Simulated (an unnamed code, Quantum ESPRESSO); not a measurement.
# BeS (F-43m): from Born charge to LO-TO splitting

Wanted: the LO mode of BeS (F-43m) from the TO mode and the field response.

Program: Quantum ESPRESSO 7.5. Level of theory: DFT LDA, scalar-relativistic, plane waves, PseudoDojo norm-conserving pseudopotentials. Results are calculated unless marked as measured.

The database entry behind the starting cell differs from later determinations by our own check (0.1 to 0.3 % short, probably kX units), so it need not match the best structure at ambient conditions.

## Step 1: Set-up

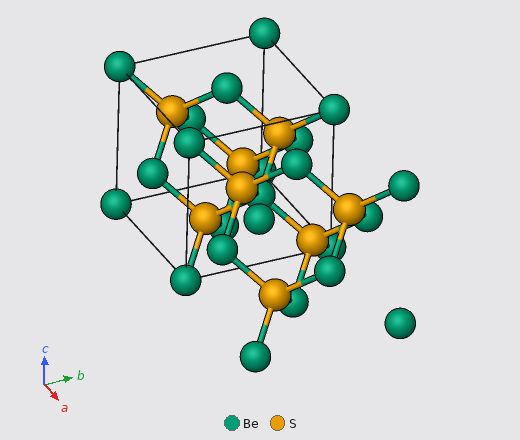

Start, viewed slightly off an axis; beryllium teal, sulfur orange. 2×1×1 cells are drawn. This picture shows the conventional cell, with its axes. Bonds to atoms that aren't drawn are left out. Some periodic images of atoms are drawn too.

This is the cell after its relaxation at this level of theory, not the database cell from which that began.

## Step 2: What the response run gave

A linear-response run on the relaxed cell, with the response to an electric field; only its zone-centre results are used. Cutoff 88 Ry, k mesh 8×8×8.

Log:

```text
[banners, grids, parts of the stress and lines that vanish by symmetry left out]
Program PHONON v.7.5
     Reading xml data from directory:

[...]
Exchange-correlation= PW
                           (   1   4   0   0   0   0   0)
[...]
kinetic-energy cut-off    =      88.0000  Ry
     charge density cut-off    =     352.0000  Ry
     convergence threshold     =      1.0E-18
[...]
Exchange-correlation= PW
                           (   1   4   0   0   0   0   0)
[...]
q = (   0.0000000   0.0000000   0.0000000 )
     25 Sym.Ops. (with q -> -q+G )
     G cutoff =  366.1539  (  20827 G-vectors)     FFT grid: ( 40, 40, 40)
     number of k points=    29
[...]
Mode symmetry, T_d (-43m)  point group:
[...]
Dielectric constant
[...]
End of electric fields calculation
          Dielectric constant in cartesian axis
          (       5.467147296       0.000000000       0.000000000 )
          (       0.000000000       5.467147296      -0.000000000 )
          (       0.000000000      -0.000000000       5.467147296 )
          Effective charges (d Force / dE) in cartesian axis without acoustic sum rule applied (asr)
           atom    1  Be    Mean Z*:        1.53988
      Ex  (        1.53988        0.00000        0.00000 )
      Ey  (        0.00000        1.53988        0.00000 )
      Ez  (        0.00000        0.00000        1.53988 )
           atom    2  S     Mean Z*:       -1.54892
      Ex  (       -1.54892        0.00000       -0.00000 )
      Ey  (       -0.00000       -1.54892        0.00000 )
      Ez  (        0.00000        0.00000       -1.54892 )
          Effective charges Sum: Mean:       -0.00905
[...]
Effective charges (d Force / dE) in cartesian axis with asr applied:
           atom    1  Be    Mean Z*:        1.54440
[...]
atom    2  S     Mean Z*:       -1.54440
[...]
Representation #   1 modes #   1   2   3
[...]
End of self-consistent calculation
     Convergence has been achieved
     Representation #   2 modes #   4   5   6
[...]
End of self-consistent calculation
     Convergence has been achieved
[...]
Dielectric constant in cartesian axis
          (       5.467147296       0.000000000       0.000000000 )
          (       0.000000000       5.467147296      -0.000000000 )
          (       0.000000000      -0.000000000       5.467147296 )
          Effective charges (d Force / dE) in cartesian axis without acoustic sum rule applied (asr)
           atom    1  Be    Mean Z*:        1.53988
      Ex  (        1.53988        0.00000        0.00000 )
      Ey  (        0.00000        1.53988        0.00000 )
      Ez  (        0.00000        0.00000        1.53988 )
           atom    2  S     Mean Z*:       -1.54892
      Ex  (       -1.54892        0.00000       -0.00000 )
      Ey  (       -0.00000       -1.54892        0.00000 )
      Ez  (        0.00000        0.00000       -1.54892 )
          Effective charges Sum: Mean:       -0.00905
[...]
Effective charges (d Force / dE) in cartesian axis with asr applied:
           atom    1  Be    Mean Z*:        1.54440
[...]
atom    2  S     Mean Z*:       -1.54440
[...]
q = (    0.000000000   0.000000000   0.000000000 )
[...]
freq (    1) =       0.072569 [THz] =       2.420645 [cm-1]
     freq (    2) =       0.072569 [THz] =       2.420645 [cm-1]
     freq (    3) =       0.072569 [THz] =       2.420645 [cm-1]
     freq (    4) =      17.795806 [THz] =     593.604206 [cm-1]
     freq (    5) =      17.795806 [THz] =     593.604206 [cm-1]
     freq (    6) =      17.795806 [THz] =     593.604206 [cm-1]
[...]
Mode symmetry, T_d (-43m)  point group:
     freq (   1-   3) =          2.4  [cm-1]   --> T_2  G_15 P_4   I+R
     freq (   4-   6) =        593.6  [cm-1]   --> T_2  G_15 P_4   I+R

   JOB DONE.
```

```
                       quantity   value
             cell volume Ω (Å³)  27.575
                 mass of Be (u)   9.012
                  mass of S (u)  32.060
     Born charge of Be, raw (e)   1.540
      Born charge of S, raw (e)  -1.549
                             ε∞   5.467
ω(TO) after the sum rule (cm⁻¹)   593.6
```

## Step 3: The calculation

The charges must sum to zero over the cell; taking off their mean, -0.004 e, leaves Z* = 1.544 e on Be. In the polar mode Be moves against S, so the reduced mass is μ = 9.01 × 32.06 / 41.07 = 7.035 u.

A longitudinal wave builds up a field that adds to the restoring force: ω(LO)² = ω(TO)² + 4π Z*² / (μ Ω ε∞), in Hartree atomic units. With μ = 12823 electron masses and Ω = 186.08 bohr³ the second term is 2.2975e-06 Ha², or 110670 cm⁻² (1 Ha = 219474.6 cm⁻¹).

So ω(LO) = √(352361 + 110670) = 680.5 cm⁻¹, and by the Lyddane-Sachs-Teller relation ε₀ = ε∞ (ω(LO)/ω(TO))² = 7.18.

## Step 4: Check against the program

The analysis program adds the same non-analytic term to the full matrix, here for q along (1 0 0).

Log:

```text
[banner, memory and clock lines left out]
Program DYNMAT v.7.5

     Reading Dynamical Matrix from file g.dyn
     ...Force constants read
     ...epsilon and Z* read

     Polarizability (A^3 units)
     multiply by 0.401760 for Clausius-Mossotti correction
         9.802345    0.000000    0.000000
         0.000000    9.802345   -0.000000
         0.000000   -0.000000    9.802345

     IR activities are in (D/A)^2/amu units

# mode   [cm-1]    [THz]      IR
    1     -0.00   -0.0000    0.0000
    2     -0.00   -0.0000    0.0000
    3      0.00    0.0000    0.0000
    4    593.60   17.7955    7.8224
    5    593.60   17.7955    7.8224
    6    680.46   20.3996    7.8224
```

ε₀ comes from the program's run without a direction of q.

```
    quantity  by hand  program
ω(LO) (cm⁻¹)    680.5    680.5
          ε₀     7.18     7.18
```

## Step 5: Summary of results

```yaml
to_mode: 593.6 cm⁻¹
lo_mode: 680.5 cm⁻¹
static_dielectric_constant: 7.184
```

The LO mode of BeS (F-43m) lies at 680 cm⁻¹, 87 cm⁻¹ above the TO mode; the formula meets the program within 0.1 cm⁻¹, as it must for a cubic crystal with one polar mode. ω(LO)² − ω(TO)² goes with Z*²/ε∞: an error of 5 % in ε∞ would move the LO mode by 3.9 cm⁻¹, and semilocal functionals tend to overestimate ε∞. These are harmonic values at zero temperature, at the volume of this functional, for the structure held cubic; stability elsewhere in the zone is no part of this calculation.

Wall times in the study that this comes from, which may hold more runs than are used here (LDA, BeS, 2 atoms, k-mesh 8×8×8, cutoff 88 Ry), on shared hosts:

| program | run | hardware | runs | wall time |
| --- | --- | --- | --- | --- |
| Quantum ESPRESSO's pw.x | SCF | 4 MPI ranks of Arm Neoverse N1 | 1 | 6.6 s |
| Quantum ESPRESSO's ph.x | phonons by linear response | 4 MPI ranks of Arm Neoverse N1 | 1 | 93 s |
| Quantum ESPRESSO's dynmat.x | zone-centre modes, IR and Raman | 1 thread of Arm Neoverse N1 | 2 | 0.49 s each |

Each time is that of one step. Some steps read the files of earlier runs, which need not all be listed here.

[Host names and launcher messages were left out of these logs when they were recorded.]

[Logs are printed without paths, hosts, clocks, repeated set-up lines and the standing remarks that a program may print on its own settings, such as how far it seeks lower states.]

[Hosts, paths, dates, database ids (printed as entryN), source tags and the programs' standing remarks are cut or masked in the printed files.]
